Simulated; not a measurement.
# Simulated emission lines of RbClO₃

RbClO₃ in the trigonal space group R3m, a = 6.092 Å and c = 8.173 Å. Calculated with the r²SCAN functional (a plane-wave cutoff of 500 eV and 6 × 6 × 6 k-points); the density of states was taken on 10 × 10 × 10 k-points. Each emission line was made from the density of states around the emitting atom, broadened by 0.5 eV (Gaussian, full width), by the core hole's lifetime and by 0.08 eV more for each eV of depth, for the lifetime of the hole that is left in the band, without transition matrix elements; energies count from the valence-band top, not from the core level.

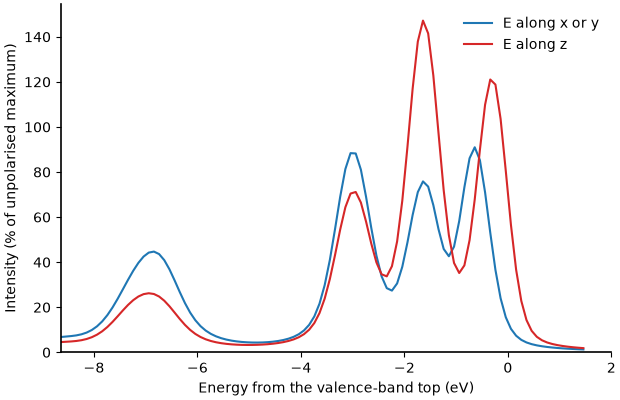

Peaks of over 60 % of a curve's maximum lie at −3.0, −1.6 and −0.6 eV with E along x or y; −1.6 and −0.3 eV with E along z. The O K line shows p states of O, and light polarised along an axis picks the p orbitals that point along it. The difference between the curves is the anisotropy of these orbitals in the crystal.

Run time: 46 s on 2 threads of Arm Neoverse V2, shared host (SCF, bands and DOS, r2SCAN, RbClO3, 5 atoms, k-mesh 6×6×6, cutoff 500 eV, dense mesh 10×10×10).
